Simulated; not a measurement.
# WHO (quartet): correlated methods under varied settings

Aim: run WHO (quartet) at one geometry under a spread of methods and options, and see what each costs and gives.

The runs use an electronic-structure code, Gaussian basis; the settings change from run to run.

22 further runs of the same task are left out: 4 for a known fault of the program, 6 that didn't finish, 12 set aside as unsound or not needed. Runs told in other sessions of the task aren't counted.

**1. The geometry**

The geometry is a PBE0/def2-TZVP stationary point (not a proven minimum) of the parent state, kept for this charge and spin. No spin-orbit coupling is included. Elements past krypton take def2 core potentials.

3 atoms, charge 0, spin multiplicity 4.

Atoms are counted from 1 here; the program's logs count them from 0.

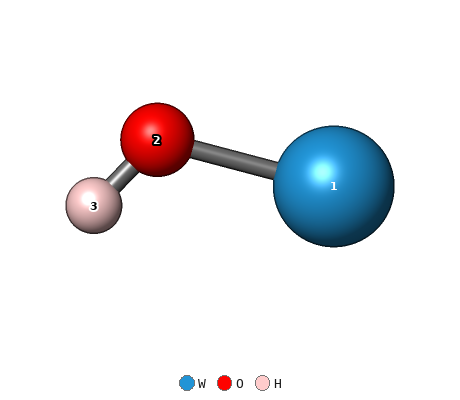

The geometry (tungsten blue, oxygen red, hydrogen pink); atoms are numbered from 1 in the order of the file.

Geometry (Å):

```xyz
3
charge 0, multiplicity 4
W     0.0000    0.0056    0.1650
O     0.0000   -0.1081   -1.7528
H     0.0000    0.7024   -2.2712
```

**2. MP2 on UHF/def2-SVP**

File in.yaml:

```yaml
crystal:
  periodic: [false, false, false]
  atoms:
    - {symbol: W, position_ang: [0.000000, 0.005553, 0.165001]}
    - {symbol: O, position_ang: [0.000000, -0.108057, -1.752846]}
    - {symbol: H, position_ang: [0.000000, 0.702391, -2.271247]}
basis:
  gaussian: {orbitals: def2-SVP}
magnetization: {spin_polarized: true, initial_magnetization: 3}
correlation: {method: mp2, electrons: all}
```

The run is started by

```console
> dft run in.yaml --threads 1 --pin off --events-out ev --progress --plain --max-ram 2393MiB
```

The log of the run:

```text
Functional definition: HF
  name "HF"
  cite "Fock, Z. Phys. 61, 126 (1930) doi:10.1007/BF01340294"
  parent pbe
  exchange = exact_x
  correlation = 0
498 factors; integrals over basis functions are off by at most 7.7e-4 eV
mean field evaluation 1: about -3853.0358 eV, gradient 2.4e1 eV
mean field evaluation 2: about -3853.0412 eV, gradient 2.4e1 eV
mean field evaluation 4: about -3855.9686 eV, gradient 3.3e0 eV
mean field evaluation 8: about -3856.3691 eV, gradient 4.4e-1 eV
mean field evaluation 16: about -3856.3997 eV, gradient 4.6e-6 eV
mean field evaluation 32: about -3855.8989 eV, gradient 5.0e-3 eV
mean field evaluation 64: about -3856.1319 eV, gradient 5.5e-1 eV
mean field evaluation 96: about -3856.2442 eV, gradient 1.4e0 eV
mean field evaluation 128: about -3856.1226 eV, gradient 5.5e-6 eV
mean field evaluation 160: about -3855.2111 eV, gradient 1.8e0 eV
mean field evaluation 192: about -3856.1462 eV, gradient 1.6e0 eV
mean field evaluation 224: about -3856.3997 eV, gradient 4.6e-6 eV
mean field -3856.39969061 eV, -141.7200746684 hartree, gradient 4.6e-6 eV, S^2 4.196730; 17 other end points of the search recorded, 0 dependent functions left out
reference -3856.39969061 eV, -141.7200746684 hartree; 13, 10 occupied and 38, 41 virtual orbitals, 498 factors
second order -11.08788106 eV of doubles, -0.00000000 eV of singles
Total energy: -3867.48757167 eV, -142.1275467817 hartree
```

It took 2.6 s on 1 thread of Arm Neoverse V2, shared host.

From the report: ⟨S²⟩ of the determinant 4.197 (pure quartet: 3.75).

**3. BCCD(T) on ROHF/def2-SVP**

in.yaml: that of step 2 with these lines changed.

```diff
@@ -8,3 +8,4 @@
   gaussian: {orbitals: def2-SVP}
-magnetization: {spin_polarized: true, initial_magnetization: 3}
-correlation: {method: mp2, electrons: all}
+magnetization: {spin_polarized: false, initial_magnetization: 3}
+correlation: {method: bccd_t, electrons: outside_noble_gas, diis_vectors: 1}
+output: {forces: true}
```

Same command.

The log of the run:

```text
Functional definition: HF
  name "HF"
  cite "Fock, Z. Phys. 61, 126 (1930) doi:10.1007/BF01340294"
  parent pbe
  exchange = exact_x
  correlation = 0
498 factors; integrals over basis functions are off by at most 7.7e-4 eV
mean field evaluation 1: about -3852.7042 eV, gradient 3.4e1 eV
mean field evaluation 2: about -3852.7093 eV, gradient 3.4e1 eV
mean field evaluation 4: about -3855.8783 eV, gradient 2.9e0 eV
mean field evaluation 8: about -3855.9371 eV, gradient 1.6e-1 eV
mean field evaluation 16: about -3854.6364 eV, gradient 9.5e-1 eV
mean field evaluation 32: about -3855.9383 eV, gradient 2.6e-2 eV
mean field evaluation 64: about -3855.9386 eV, gradient 2.2e-3 eV
mean field evaluation 96: about -3854.0266 eV, gradient 1.2e1 eV
mean field evaluation 128: about -3855.9130 eV, gradient 1.5e0 eV
mean field evaluation 160: about -3855.5777 eV, gradient 5.4e-1 eV
mean field evaluation 192: about -3855.9356 eV, gradient 5.8e-1 eV
mean field evaluation 224: about -3855.5168 eV, gradient 5.7e-1 eV
mean field evaluation 256: about -3855.5831 eV, gradient 7.7e-2 eV
mean field evaluation 288: about -3855.5245 eV, gradient 6.0e-1 eV
mean field evaluation 320: about -3855.5751 eV, gradient 1.5e-1 eV
mean field evaluation 352: about -3855.5513 eV, gradient 1.7e-1 eV
mean field evaluation 384: about -3854.6991 eV, gradient 2.8e-1 eV
mean field evaluation 416: about -3854.7253 eV, gradient 2.4e-2 eV
mean field evaluation 448: about -3854.4324 eV, gradient 6.6e-2 eV
mean field evaluation 480: about -3854.3998 eV, gradient 3.9e-1 eV
mean field evaluation 512: about -3854.1311 eV, gradient 6.1e-2 eV
mean field evaluation 544: about -3850.6473 eV, gradient 1.4e1 eV
mean field evaluation 576: about -3853.4642 eV, gradient 5.7e0 eV
mean field evaluation 608: about -3854.4779 eV, gradient 4.3e-2 eV
mean field evaluation 640: about -3854.4829 eV, gradient 5.0e-2 eV
mean field evaluation 672: about -3854.2621 eV, gradient 3.0e0 eV
mean field evaluation 704: about -3854.4864 eV, gradient 2.7e-2 eV
mean field -3855.93863731 eV, -141.7031312720 hartree, gradient 2.6e-6 eV, S^2 3.750000; 25 other end points of the search recorded, 0 dependent functions left out
mean field evaluation 736: about -3855.9686 eV, gradient 3.3e0 eV
mean field evaluation 768: about -3856.2877 eV, gradient 6.6e-1 eV
mean field evaluation 800: about -3856.1834 eV, gradient 1.5e0 eV
mean field evaluation 832: about -3856.3874 eV, gradient 3.7e-1 eV
mean field evaluation 864: about -3856.1138 eV, gradient 2.0e-1 eV
determinant -3855.93863731 eV, -141.7031312720 hartree, with singles and doubles -3864.42207528 eV, -142.0148918672 hartree
determinant -3855.62767234 eV, -141.6917035202 hartree, with singles and doubles -3864.00213841 eV, -141.9994594719 hartree
determinant -3855.52136783 eV, -141.6877969017 hartree, with singles and doubles -3863.74523881 eV, -141.9900185855 hartree
determinant -3854.73310307 eV, -141.6588287059 hartree, with singles and doubles -3862.85119857 eV, -141.9571632129 hartree
determinant -3854.72532857 eV, -141.6585429982 hartree, with singles and doubles -3862.84859289 eV, -141.9570674559 hartree
determinant -3854.65497400 eV, -141.6559575155 hartree, with singles and doubles -3862.85607447 eV, -141.9573423988 hartree
determinant -3854.47898763 eV, -141.6494901356 hartree, with singles and doubles -3862.43471215 eV, -141.9418576191 hartree
determinant -3854.44900904 eV, -141.6483884427 hartree, with singles and doubles -3862.70217371 eV, -141.9516866502 hartree
determinant -3854.13163107 eV, -141.6367250175 hartree, with singles and doubles -3862.36893658 eV, -141.9394404116 hartree
determinant -3853.91461159 eV, -141.6287496989 hartree, with singles and doubles -3861.82490863 eV, -141.9194477532 hartree
determinant -3853.87951896 eV, -141.6274600683 hartree, with singles and doubles -3861.81238860 eV, -141.9189876508 hartree
determinant -3855.93863731 eV, -141.7031312720 hartree, with singles and doubles -3864.43447348 eV, -142.0153474927 hartree
determinant -3855.62767234 eV, -141.6917035202 hartree, with singles and doubles -3864.01421249 eV, -141.9999031859 hartree
5 core orbitals not correlated: weight in the atoms' cores, before any rotation towards them, 0.991 or more for the frozen orbitals, at most 0.007 for the correlated occupied ones
reference -3855.93863731 eV, -141.7031312720 hartree; 8, 5 occupied and 38, 41 virtual orbitals, 498 factors
second order -7.97078399 eV of doubles, -0.06433304 eV of singles
cycle   1  -8.43148645 eV  change    6.4e-2 eV  update   2.7e-2
cycle   2  -8.45317407 eV  change   -2.2e-2 eV  update   9.6e-3
cycle   3  -8.45297132 eV  change    2.0e-4 eV  update   4.8e-3
cycle   4  -8.45113788 eV  change    1.8e-3 eV  update   3.4e-3
cycle   5  -8.45203985 eV  change   -9.0e-4 eV  update   2.5e-3
cycle   6  -8.45027077 eV  change    1.8e-3 eV  update   1.8e-3
cycle   7  -8.45097535 eV  change   -7.0e-4 eV  update   1.5e-3
cycle   8  -8.45016390 eV  change    8.1e-4 eV  update   1.3e-3
cycle   9  -8.45093200 eV  change   -7.7e-4 eV  update   1.1e-3
cycle  10  -8.44974801 eV  change    1.2e-3 eV  update   8.9e-4
cycle  11  -8.45025033 eV  change   -5.0e-4 eV  update   7.8e-4
cycle  12  -8.44986841 eV  change    3.8e-4 eV  update   6.8e-4
cycle  13  -8.45022983 eV  change   -3.6e-4 eV  update   6.0e-4
cycle  14  -8.44956237 eV  change    6.7e-4 eV  update   5.0e-4
cycle  15  -8.44988998 eV  change   -3.3e-4 eV  update   4.5e-4
cycle  16  -8.44968956 eV  change    2.0e-4 eV  update   3.9e-4
cycle  17  -8.44986675 eV  change   -1.8e-4 eV  update   3.6e-4
cycle  18  -8.44947575 eV  change    3.9e-4 eV  update   3.1e-4
cycle  19  -8.44969901 eV  change   -2.2e-4 eV  update   2.7e-4
cycle  20  -8.44957779 eV  change    1.2e-4 eV  update   2.4e-4
cycle  21  -8.44966817 eV  change   -9.0e-5 eV  update   2.2e-4
cycle  22  -8.44943551 eV  change    2.3e-4 eV  update   1.9e-4
cycle  23  -8.44958970 eV  change   -1.5e-4 eV  update   1.7e-4
cycle  24  -8.44950630 eV  change    8.3e-5 eV  update   1.5e-4
cycle  25  -8.44955462 eV  change   -4.8e-5 eV  update   1.4e-4
cycle  26  -8.44941735 eV  change    1.4e-4 eV  update   1.3e-4
cycle  27  -8.44952271 eV  change   -1.1e-4 eV  update   1.1e-4
cycle  28  -8.44946052 eV  change    6.2e-5 eV  update   1.0e-4
cycle  29  -8.44948835 eV  change   -2.8e-5 eV  update   9.2e-5
cycle  30  -8.44940911 eV  change    7.9e-5 eV  update   8.4e-5
cycle  31  -8.44947933 eV  change   -7.0e-5 eV  update   7.4e-5
cycle  32  -8.44943135 eV  change    4.8e-5 eV  update   6.7e-5
cycle  33  -8.44944911 eV  change   -1.8e-5 eV  update   6.1e-5
cycle  34  -8.44940498 eV  change    4.4e-5 eV  update   5.7e-5
cycle  35  -8.44945050 eV  change   -4.6e-5 eV  update   5.0e-5
cycle  36  -8.44941307 eV  change    3.7e-5 eV  update   4.5e-5
cycle  37  -8.44942656 eV  change   -1.3e-5 eV  update   4.2e-5
cycle  38  -8.44940242 eV  change    2.4e-5 eV  update   3.9e-5
cycle  39  -8.44943085 eV  change   -2.8e-5 eV  update   3.5e-5
cycle  40  -8.44940199 eV  change    2.9e-5 eV  update   3.1e-5
cycle  41  -8.44941367 eV  change   -1.2e-5 eV  update   2.9e-5
cycle  42  -8.44940024 eV  change    1.3e-5 eV  update   2.7e-5
cycle  43  -8.44941779 eV  change   -1.8e-5 eV  update   2.5e-5
cycle  44  -8.44939592 eV  change    2.2e-5 eV  update   2.2e-5
cycle  45  -8.44940625 eV  change   -1.0e-5 eV  update   2.0e-5
cycle  46  -8.44939855 eV  change    7.7e-6 eV  update   1.9e-5
cycle  47  -8.44940866 eV  change   -1.0e-5 eV  update   1.8e-5
cycle  48  -8.44939267 eV  change    1.6e-5 eV  update   1.6e-5
cycle  49  -8.44940189 eV  change   -9.2e-6 eV  update   1.5e-5
cycle  50  -8.44939679 eV  change    5.1e-6 eV  update   1.3e-5
cycle  51  -8.44940246 eV  change   -5.7e-6 eV  update   1.3e-5
cycle  52  -8.44939135 eV  change    1.1e-5 eV  update   1.1e-5
cycle  53  -8.44939933 eV  change   -8.0e-6 eV  update   1.0e-5
cycle  54  -8.44939520 eV  change    4.1e-6 eV  update   9.7e-6
cycle  55  -8.44939860 eV  change   -3.4e-6 eV  update   9.1e-6
cycle  56  -8.44939114 eV  change    7.5e-6 eV  update   8.4e-6
cycle  57  -8.44939752 eV  change   -6.4e-6 eV  update   7.6e-6
cycle  58  -8.44939395 eV  change    3.6e-6 eV  update   7.1e-6
cycle  59  -8.44939605 eV  change   -2.1e-6 eV  update   6.6e-6
cycle  60  -8.44939125 eV  change    4.8e-6 eV  update   6.2e-6
cycle  61  -8.44939618 eV  change   -4.9e-6 eV  update   5.6e-6
cycle  62  -8.44939298 eV  change    3.2e-6 eV  update   5.2e-6
cycle  63  -8.44939443 eV  change   -1.4e-6 eV  update   4.9e-6
cycle  64  -8.44939147 eV  change    3.0e-6 eV  update   4.6e-6
cycle  65  -8.44939499 eV  change   -3.5e-6 eV  update   4.2e-6
cycle  66  -8.44939226 eV  change    2.7e-6 eV  update   3.8e-6
cycle  67  -8.44939349 eV  change   -1.2e-6 eV  update   3.6e-6
cycle  68  -8.44939170 eV  change    1.8e-6 eV  update   3.4e-6
cycle  69  -8.44939423 eV  change   -2.5e-6 eV  update   3.1e-6
cycle  70  -8.44939185 eV  change    2.4e-6 eV  update   2.8e-6
cycle  71  -8.44939302 eV  change   -1.2e-6 eV  update   2.7e-6
cycle  72  -8.44939199 eV  change    1.0e-6 eV  update   2.5e-6
cycle  73  -8.44939365 eV  change   -1.7e-6 eV  update   2.3e-6
cycle  74  -8.44939176 eV  change    1.9e-6 eV  update   2.1e-6
cycle   1  -8.44939206 eV  update   1.9e-6
cycle   2  -8.44939298 eV  change   -9.2e-7 eV  update   1.8e-6
cycle   3  -8.44939138 eV  change    1.6e-6 eV  update   1.6e-6
cycle   4  -8.44939253 eV  change   -1.1e-6 eV  update   1.4e-6
cycle   5  -8.44939203 eV  change    4.9e-7 eV  update   1.4e-6
cycle   6  -8.44939253 eV  change   -5.0e-7 eV  update   1.3e-6
cycle   7  -8.44939149 eV  change    1.0e-6 eV  update   1.2e-6
cycle   8  -8.44939243 eV  change   -9.4e-7 eV  update   1.1e-6
cycle   9  -8.44939197 eV  change    4.6e-7 eV  update   9.9e-7
cycle  10  -8.44939225 eV  change   -2.9e-7 eV  update   9.2e-7
cycle  11  -8.44939160 eV  change    6.5e-7 eV  update   8.6e-7
cycle  12  -8.44939233 eV  change   -7.3e-7 eV  update   7.7e-7
cycle  13  -8.44939189 eV  change    4.4e-7 eV  update   7.2e-7
cycle  14  -8.44939208 eV  change   -1.9e-7 eV  update   6.7e-7
cycle  15  -8.44939170 eV  change    3.8e-7 eV  update   6.3e-7
cycle  16  -8.44939223 eV  change   -5.3e-7 eV  update   5.7e-7
cycle  17  -8.44939184 eV  change    3.9e-7 eV  update   5.2e-7
cycle  18  -8.44939199 eV  change   -1.6e-7 eV  update   4.9e-7
cycle  19  -8.44939178 eV  change    2.1e-7 eV  update   4.6e-7
cycle  20  -8.44939214 eV  change   -3.6e-7 eV  update   4.2e-7
cycle  21  -8.44939180 eV  change    3.4e-7 eV  update   3.8e-7
cycle  22  -8.44939195 eV  change   -1.5e-7 eV  update   3.6e-7
cycle  23  -8.44939183 eV  change    1.2e-7 eV  update   3.3e-7
cycle  24  -8.44939206 eV  change   -2.3e-7 eV  update   3.1e-7
cycle  25  -8.44939179 eV  change    2.7e-7 eV  update   2.8e-7
cycle  26  -8.44939193 eV  change   -1.4e-7 eV  update   2.6e-7
cycle  27  -8.44939186 eV  change    7.5e-8 eV  update   2.4e-7
cycle  28  -8.44939199 eV  change   -1.3e-7 eV  update   2.3e-7
cycle  29  -8.44939179 eV  change    2.0e-7 eV  update   2.1e-7
cycle  30  -8.44939193 eV  change   -1.3e-7 eV  update   1.9e-7
cycle  31  -8.44939187 eV  change    5.8e-8 eV  update   1.8e-7
cycle  32  -8.44939194 eV  change   -7.5e-8 eV  update   1.7e-7
cycle  33  -8.44939181 eV  change    1.4e-7 eV  update   1.5e-7
cycle  34  -8.44939192 eV  change   -1.2e-7 eV  update   1.4e-7
cycle  35  -8.44939187 eV  change    5.3e-8 eV  update   1.3e-7
perturbative correction -0.37411897 eV, -0.0137486185 hartree
the calculation of the forces begins
Total energy: -3864.76214815 eV, -142.0273893145 hartree
Atom 0 at     0.000000     0.005553     0.165001 Å, force    -0.000000    -0.021366    -1.632534 eV/Å
Atom 1 at     0.000000    -0.108057    -1.752846 Å, force    -0.000000    -0.553864     1.822186 eV/Å
Atom 2 at     0.000000     0.702391    -2.271247 Å, force     0.000000     0.575230    -0.189652 eV/Å
Dipole moment:    -0.000000     0.223204    -0.015931 e Å
```

Run time: 43 s. Hardware: 1 thread of Arm Neoverse V2, shared host; peak memory 0.3 GiB.

From the report: correlation -8.8235 eV; largest double amplitude 0.09.

**4. CCSD(T) on ROHF/def2-SVP**

in.yaml: that of step 3 with these lines changed.

```diff
@@ -9,3 +9,3 @@
 magnetization: {spin_polarized: false, initial_magnetization: 3}
-correlation: {method: bccd_t, electrons: outside_noble_gas, diis_vectors: 1}
+correlation: {method: ccsd_t, electrons: all}
 output: {forces: true}
```

The command is unchanged.

The log of the run:

```text
Functional definition: HF
  name "HF"
  cite "Fock, Z. Phys. 61, 126 (1930) doi:10.1007/BF01340294"
  parent pbe
  exchange = exact_x
  correlation = 0
498 factors; integrals over basis functions are off by at most 7.7e-4 eV
mean field evaluation 1: about -3852.7042 eV, gradient 3.4e1 eV
mean field evaluation 2: about -3852.7093 eV, gradient 3.4e1 eV
mean field evaluation 4: about -3855.8783 eV, gradient 2.9e0 eV
mean field evaluation 8: about -3855.9371 eV, gradient 1.6e-1 eV
mean field evaluation 16: about -3854.6364 eV, gradient 9.5e-1 eV
mean field evaluation 32: about -3855.9383 eV, gradient 2.6e-2 eV
mean field evaluation 64: about -3855.9386 eV, gradient 2.2e-3 eV
mean field evaluation 96: about -3854.0266 eV, gradient 1.2e1 eV
mean field evaluation 128: about -3855.9130 eV, gradient 1.5e0 eV
mean field evaluation 160: about -3855.5777 eV, gradient 5.4e-1 eV
mean field evaluation 192: about -3855.9356 eV, gradient 5.8e-1 eV
mean field evaluation 224: about -3855.5168 eV, gradient 5.7e-1 eV
mean field evaluation 256: about -3855.5831 eV, gradient 7.7e-2 eV
mean field evaluation 288: about -3855.5245 eV, gradient 6.0e-1 eV
mean field evaluation 320: about -3855.5751 eV, gradient 1.5e-1 eV
mean field evaluation 352: about -3855.5513 eV, gradient 1.7e-1 eV
mean field evaluation 384: about -3854.6991 eV, gradient 2.8e-1 eV
mean field evaluation 416: about -3854.7253 eV, gradient 2.4e-2 eV
mean field evaluation 448: about -3854.4324 eV, gradient 6.6e-2 eV
mean field evaluation 480: about -3854.3998 eV, gradient 3.9e-1 eV
mean field evaluation 512: about -3854.1311 eV, gradient 6.1e-2 eV
mean field evaluation 544: about -3850.6473 eV, gradient 1.4e1 eV
mean field evaluation 576: about -3853.4642 eV, gradient 5.7e0 eV
mean field evaluation 608: about -3854.4779 eV, gradient 4.3e-2 eV
mean field evaluation 640: about -3854.4829 eV, gradient 5.0e-2 eV
mean field evaluation 672: about -3854.2621 eV, gradient 3.0e0 eV
mean field evaluation 704: about -3854.4864 eV, gradient 2.7e-2 eV
mean field -3855.93863731 eV, -141.7031312720 hartree, gradient 2.6e-6 eV, S^2 3.750000; 25 other end points of the search recorded, 0 dependent functions left out
mean field evaluation 736: about -3855.9686 eV, gradient 3.3e0 eV
mean field evaluation 768: about -3856.2877 eV, gradient 6.6e-1 eV
mean field evaluation 800: about -3856.1834 eV, gradient 1.5e0 eV
mean field evaluation 832: about -3856.3874 eV, gradient 3.7e-1 eV
mean field evaluation 864: about -3856.1138 eV, gradient 2.0e-1 eV
determinant -3855.93863731 eV, -141.7031312720 hartree, with singles and doubles -3867.80989479 eV, -142.1393919377 hartree
determinant -3855.62767234 eV, -141.6917035202 hartree, with singles and doubles -3867.38866080 eV, -142.1239118741 hartree
determinant -3855.52136783 eV, -141.6877969017 hartree, with singles and doubles -3867.14788804 eV, -142.1150636384 hartree
determinant -3854.73310307 eV, -141.6588287059 hartree, with singles and doubles -3866.17412823 eV, -142.0792786256 hartree
determinant -3854.72532857 eV, -141.6585429982 hartree, with singles and doubles -3866.17405171 eV, -142.0792758134 hartree
determinant -3854.65497400 eV, -141.6559575155 hartree, with singles and doubles -3866.17614889 eV, -142.0793528836 hartree
determinant -3854.47898763 eV, -141.6494901356 hartree, with singles and doubles -3865.73556345 eV, -142.0631616670 hartree
determinant -3854.44900904 eV, -141.6483884427 hartree, with singles and doubles -3866.09599592 eV, -142.0764073159 hartree
determinant -3854.13163107 eV, -141.6367250175 hartree, with singles and doubles -3865.75890740 eV, -142.0640195414 hartree
determinant -3853.91461159 eV, -141.6287496989 hartree, with singles and doubles -3865.13344495 eV, -142.0410342205 hartree
determinant -3853.87951896 eV, -141.6274600683 hartree, with singles and doubles -3865.12299510 eV, -142.0406501955 hartree
determinant -3855.93863731 eV, -141.7031312720 hartree, with singles and doubles -3867.82084267 eV, -142.1397942650 hartree
determinant -3855.62767234 eV, -141.6917035202 hartree, with singles and doubles -3867.40673142 eV, -142.1245759574 hartree
reference -3855.93863731 eV, -141.7031312720 hartree; 13, 10 occupied and 38, 41 virtual orbitals, 498 factors
second order -11.57311923 eV of doubles, -0.12394827 eV of singles
cycle   1  -11.88220527 eV  change    9.7e-8 eV  update   3.3e-6
cycle   2  -11.88220410 eV  change    1.2e-6 eV  update   2.6e-6
cycle   3  -11.88220364 eV  change    4.6e-7 eV  update   2.1e-6
cycle   4  -11.88220510 eV  change   -1.5e-6 eV  update   1.3e-6
cycle   5  -11.88220490 eV  change    1.9e-7 eV  update   1.1e-6
cycle   6  -11.88220481 eV  change    9.0e-8 eV  update   9.0e-7
cycle   7  -11.88220453 eV  change    2.8e-7 eV  update   6.3e-7
cycle   8  -11.88220490 eV  change   -3.7e-7 eV  update   4.2e-7
cycle   9  -11.88220493 eV  change   -2.8e-8 eV  update   2.9e-7
cycle  10  -11.88220517 eV  change   -2.4e-7 eV  update   1.9e-7
cycle  11  -11.88220528 eV  change   -1.1e-7 eV  update   1.2e-7
perturbative correction -0.42606911 eV, -0.0156577510 hartree
the calculation of the forces begins
Total energy: -3868.24691170 eV, -142.1554520129 hartree
Atom 0 at     0.000000     0.005553     0.165001 Å, force    -0.000000    -0.022720    -1.871140 eV/Å
Atom 1 at     0.000000    -0.108057    -1.752846 Å, force     0.000000    -0.548185     2.027783 eV/Å
Atom 2 at     0.000000     0.702391    -2.271247 Å, force     0.000000     0.570906    -0.156642 eV/Å
Dipole moment:     0.000000     0.227835    -0.018478 e Å
```

Wall time 64 s (1 thread of Arm Neoverse V2, shared host); peak memory 0.27 GiB.

From the report: correlation -12.3083 eV; T1 0.037; largest double amplitude 0.08.

**5. The runs in one table**

```
                   level         correlated  functions  energy (eV)   time
     MP2 on UHF/def2-SVP                all         51   -3867.4876  2.6 s
BCCD(T) on ROHF/def2-SVP  outside noble gas         51   -3864.7621   43 s
CCSD(T) on ROHF/def2-SVP                all         51   -3868.2469   64 s
```

**6. What came out**

```
quantity                           value
    runs                               3
quickest      MP2 on UHF/def2-SVP, 2.6 s
 slowest  CCSD(T) on ROHF/def2-SVP, 64 s
```

**Reading.** Total energies in different bases, with other cores or another treatment of relativity can't be set against each other. CCSD(T) on ROHF/def2-SVP took 24 times as long as MP2 on UHF/def2-SVP; the jobs differ in more than the method.
